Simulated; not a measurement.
KHCO2: single-point calculation

System: KHCO2 (Cmcm, 10 atoms in the cell).
Method: DFT PBE, scalar-relativistic, plane waves, PAW, no spin polarisation.

The structure derives from a Materials Project entry. It belongs to a series of runs on one base structure; here: structure listed in a database for this formula (Cmcm, No. 63). Figures and captions count atoms from 1; the log counts them from 0 in places.

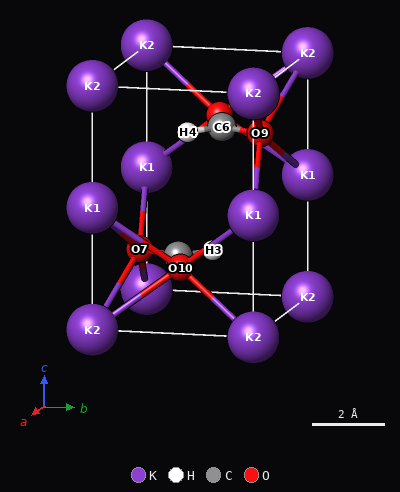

Figure 1. The structure as given in the input (ball-and-stick view of the cell of the calculation, seen slightly off an axis; atoms are numbered from 1 in the order of the input). An atom can appear more than once, as a periodic image.

### Input file
```yaml
crystal:
  lattice:
    - [2.965597, -3.475583, 0.0]
    - [2.965597, 3.475583, 0.0]
    - [0.0, 0.0, 7.05183]
  atoms:
    - { symbol: K, position: [0.0, 0.0, 0.5] }
    - { symbol: K, position: [0.0, 0.0, 0.0] }
    - { symbol: H, position: [0.441602, 0.558398, 0.25] }
    - { symbol: H, position: [0.558398, 0.441602, 0.75] }
    - { symbol: C, position: [0.601836, 0.398164, 0.25] }
    - { symbol: C, position: [0.398164, 0.601836, 0.75] }
    - { symbol: O, position: [0.49474, 0.123376, 0.25] }
    - { symbol: O, position: [0.123376, 0.49474, 0.75] }
    - { symbol: O, position: [0.50526, 0.876624, 0.75] }
    - { symbol: O, position: [0.876624, 0.50526, 0.25] }
basis:
  ecutwfc: 420
kpoints:
  mp_grid: { grid: [4, 4, 4] }
hamiltonian:
  xc: pbe
scf:
  occupations: { method: gaussian, width: 0.1 }
  lower_state_search: "off"
output:
  forces: true
  stress: true
  eigenvalues: true
```

Launched with:
```bash
dft run input.yaml --threads 1 --pin off --max-ram 2560MiB --backend cpu --events-out ev --progress --plain --runs-dir out
```

### The program's output
```
Engine: dft, aarch64-unknown-linux-gnu
Pseudopotentials: kind: paw
Pseudopotential: K, paw, valence charge 9, recommended cutoff 420 eV (normal), K.paw
Pseudopotential: H, paw, valence charge 1, recommended cutoff 420 eV (normal), H.paw
Pseudopotential: C, paw, valence charge 4, recommended cutoff 420 eV (normal), C.paw
Pseudopotential: O, paw, valence charge 6, recommended cutoff 420 eV (normal), O.paw
Functional definition: PBE
  parameter kappa = 0.804
  parameter beta = 0.06672455060314922
  exchange = pbe_x(kappa = kappa, mu = beta*pi^2/3)
  correlation = pbe_c(beta = beta)
Crystal: 10 atoms, lattice volume = 145.369 Å³
Basis set: ecut = 420 eV, 2837 PW (Γ), exchange–correlation on 64×64×96 points (8 copies of the dense FFT grid, shifted against one another)
Bands: 36, of which v1, the nominal top of the filled ones, is band 26 counted from 1 (25 counted from 0)
Symmetry: 8 space group operations
Space group: Cmcm (ITA 63), of the structure as read, at distance tolerance 5.3e-5 Å
k-points: 21 of 64
Non-local potential: K, projectors of the file, l = 0: 3, l = 1: 2, l = 2: 2
Non-local potential: H, projectors of the file, l = 0: 2, l = 1: 1
Non-local potential: C, projectors of the file, l = 0: 2, l = 1: 2, l = 2: 1
Non-local potential: O, projectors of the file, l = 0: 2, l = 1: 2, l = 2: 1
PAW form: soft (Blöchl's): semilocal exchange-correlation on the pseudo side does not see the compensation charge
PAW one-centre angular grid: K, 110 points (default); XC on 64 Gauss nodes
PAW one-centre angular grid: H, 110 points (default); XC on 64 Gauss nodes
PAW one-centre angular grid: C, 110 points (default); XC on 64 Gauss nodes
PAW one-centre angular grid: O, 110 points (default); XC on 64 Gauss nodes
Initial density: superposition of atomic densities (neutral atoms: chi_scale 0, normalization atom), corrected by the library's trained network
Initial wavefunctions: pseudopotential atomic-orbital guess
Functional: x = pbe(κ = 0.804, μ = 0.2195149727645171), c = pbe(β = 0.06672455060314922)
SCF iter   1: F=—  HF=-5882.072774 eV  |F-HF|=—  |Δ(HF+E_count)|=         —  Δρ=2.90e-3  dr2=6.85e-3  ethr=1.77e-3  ⟨swp⟩=7.1  Hψ=3692  notcnv=0  defer=18
preconditioner: auto → Resta (q_TF=auto, 2.299 Å⁻¹)  ε∞=2.8  [insulator: Δε(μ)=4.309 eV  Ē_g=15.829 eV  σ=0.100 eV  W_gap=1.00  n_scr=36 (ndim 8)  ℏωp=21.3 eV  f_vac=0.133  D(μ)=0.00/eV (n_scr^D=0)  ε∞_Penn≈2.8]
SCF iter   2: F=—  HF=-5882.072218 eV  |F-HF|=—  |Δ(HF+E_count)|=   5.56e-4  Δρ=1.56e-3  dr2=1.50e-3  ethr=1.32e-5  ⟨swp⟩=2.0  Hψ=1180  notcnv=0  defer=29
SCF iter   3: F=—  HF=-5882.072843 eV  |F-HF|=—  |Δ(HF+E_count)|=   6.25e-4  Δρ=5.45e-4  dr2=3.75e-4  ethr=2.88e-6  ⟨swp⟩=2.0  Hψ=1149  notcnv=0  defer=11
automatic band count: iteration 3 solves 35 bands in place of 36: the levels show a gap, and the empty bands left out lie too high to hold charge; the band table lists the bands solved (type scf.n_extra_bands for more)
SCF iter   4: F=—  HF=-5882.072928 eV  |F-HF|=—  |Δ(HF+E_count)|=   8.55e-5  Δρ=1.26e-4  dr2=2.04e-5  ethr=7.21e-7  ⟨swp⟩=2.0  Hψ=944  notcnv=0  defer=11
SCF iter   5: F=—  HF=-5882.072894 eV  |F-HF|=—  |Δ(HF+E_count)|=   3.48e-5  Δρ=4.39e-5  dr2=2.66e-6  ethr=3.91e-8  ⟨swp⟩=2.1  Hψ=1078  notcnv=0  defer=11
SCF iter   6: F=—  HF=-5882.072894 eV  |F-HF|=—  |Δ(HF+E_count)|=   4.39e-7  Δρ=1.08e-5  dr2=1.01e-7  ethr=5.11e-9  ⟨swp⟩=2.0  Hψ=952  notcnv=0  defer=11
SCF iter   7: F=-5882.072894 eV  HF=-5882.072894 eV  |F-HF|=8.60e-9  |Δ(HF+E_count)|=   1.84e-7  Δρ=2.35e-6  dr2=6.20e-9  ethr=1.92e-10  ⟨swp⟩=10.0  Hψ=3529  notcnv=0
SCF 1 converged in 7 iterations: F = -5882.072894 eV  dr2 = 6.20e-9
  greatest PAW one-centre occupation: 0.987 electrons in one spin orbital (limit 2), on the K atom at site 1 (counted from 0), in its partial waves of l = 0
```

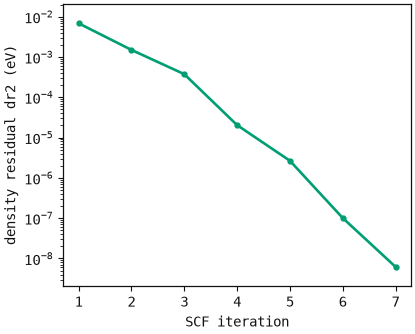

Figure 2. Convergence of the self-consistent field: density residual dr2 against the SCF iteration. The residual falls at every step.

```
SCF converged after 7 iterations
Free energy (F): -5882.072894 eV
Harris-Foulkes:  -5882.072894 eV  (|F-HF|=8.60e-9)
Internal energy: -5882.072894 eV  (E = F + TS)
E sigma→0 (E₀):  -5882.072894 eV
Fermi energy:    3.745406 eV
--- Per-component energies (eV) ---
  E_band       = -412.865676
  E_kinetic    = 1415.746725
  E_local      = -3450.773255  (includes V_loc(G=0)·N_el)
  E_nonlocal   = 275.642957
  E_hartree    = 1204.009559
  E_xc         = -677.809807
  E_vxc        = -845.831862  (∫ρ·V_xc dr)
  E_paw        = -2395.858564  (= ΣΔE_a)
  E_vpaw       = -215.676716  (= ΣTr[D̂ρ^β])
  E_aug_tail   = 0.007089  (compensation charges beyond the density's cutoff)
  E_ewald      = -2253.037598
  E_smearing   = -0.000000  (= −TS)
  E_closure    = -0.000000  (closes the sum)
  Σ components = -5882.072894   (vs F -5882.072894, Δ=0.00e0)
--- Forces (eV/Å), atoms counted from 1 ---
  atom   1  K     -0.00000000     0.00000000     0.00000000
  atom   2  K     -0.00000000     0.00000000    -0.00000000
  atom   3  H      0.00000000     0.01239160     0.00000000
  atom   4  H      0.00000000    -0.01239160     0.00000000
  atom   5  C      0.00000000    -0.37787480     0.00000000
  atom   6  C      0.00000000     0.37787480     0.00000000
  atom   7  O      0.35549156     0.18004792     0.00000000
  atom   8  O      0.35549156    -0.18004792     0.00000000
  atom   9  O     -0.35549156    -0.18004792     0.00000000
  atom  10  O     -0.35549156     0.18004792     0.00000000
  max |Σ_I F_I| component: 5.55e-17 eV/Å
--- Stress (GPa, compression-positive) ---
       -1.383905       0.000000       0.000000
        0.000000      -0.164402       0.000000
        0.000000       0.000000       0.421165
  P = ⅓ Tr σ = -0.3757 GPa (-3.757 kbar)
--- Band table (eV; the first three rows and the last of 21) ---
  k-point 0: bands = ["-26.1759", "-26.1253", "-18.6931", "-18.6837", "-16.4224", "-16.4098", "-9.8921", "-9.6866", "-9.6630", "-9.6024", "-9.6010", "-9.4460", "-6.1765", "-6.0208", "-4.2687", "-4.0514", "-3.0743", "-3.0615", "-2.9940", "-2.4039", "0.3616", "0.8060", "0.8495", "0.9600", "1.0912", "1.1640", "6.5735", "7.3795", "7.5614", "9.0918", "9.2223", "10.4999", "10.5167", "10.7406", "11.3647"]
  k-point 1: bands = ["-26.1686", "-26.1328", "-18.6917", "-18.6850", "-16.4206", "-16.4116", "-9.8302", "-9.6742", "-9.6543", "-9.6140", "-9.6115", "-9.5148", "-6.1536", "-6.0437", "-4.2430", "-4.0930", "-3.0640", "-3.0072", "-2.9592", "-2.4989", "0.4266", "0.7404", "0.8947", "0.9907", "1.0640", "1.1347", "6.6844", "7.2545", "7.7526", "8.8992", "9.3892", "10.6052", "10.6267", "10.6405", "11.2241"]
  k-point 2: bands = ["-26.1507", "-26.1507", "-18.6883", "-18.6883", "-16.4161", "-16.4161", "-9.6770", "-9.6770", "-9.6434", "-9.6434", "-9.6330", "-9.6330", "-6.0987", "-6.0987", "-4.1750", "-4.1750", "-3.0370", "-3.0370", "-2.7264", "-2.7264", "0.5836", "0.5836", "0.9881", "0.9881", "1.0632", "1.0632", "6.9620", "6.9620", "8.2657", "8.2657", "10.1354", "10.1354", "10.9103", "10.9103", "10.9373"]
  k-point 20: bands = ["-26.1443", "-26.1443", "-18.6451", "-18.6451", "-16.4715", "-16.4715", "-9.7071", "-9.7071", "-9.6913", "-9.6913", "-9.6496", "-9.6496", "-6.7589", "-6.7589", "-3.6362", "-3.6362", "-2.8147", "-2.8147", "-2.5966", "-2.5966", "0.5635", "0.5635", "1.4332", "1.4332", "1.4457", "1.4457", "6.1918", "6.1918", "8.9873", "8.9873", "10.0900", "10.0900", "10.4558", "10.4558", "11.0628"]
```

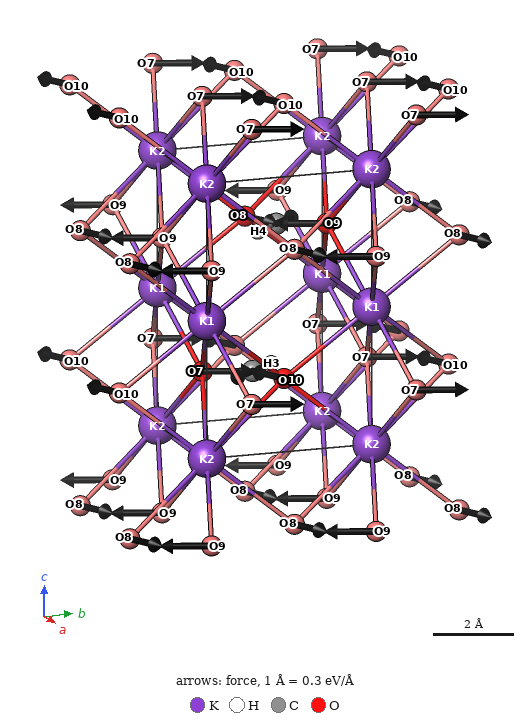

Figure 3. Forces on the atoms as black arrows (ball-and-stick view of the cell of the calculation, seen slightly off an axis; neighbours outside the cell are drawn fainter; atoms are numbered from 1 in the order of the input); the smallest are left out. The largest act on all 4 O atoms (0.40 eV/Å); C5, C6 (0.38 eV/Å). The geometry is not a stationary point of this energy.

### Results in brief

| quantity | value |
| --- | --- |
| outcome | converged |
| space group (tolerance 0.01 Å) | Cmcm (63) |
| electrons treated | 52 |
| free energy | −5882.0729 eV |
| Fermi energy | 3.745 eV |
| gap on the k-point mesh | 4.34 eV |
| pressure | −0.38 GPa |
| largest force (length of the vector) | 0.398 eV/Å |
| hardware | 1 thread of Arm Neoverse V1, 24 GiB of memory available, shared host |
| wall time | 6.1 s |
| peak memory | 0.39 GiB |
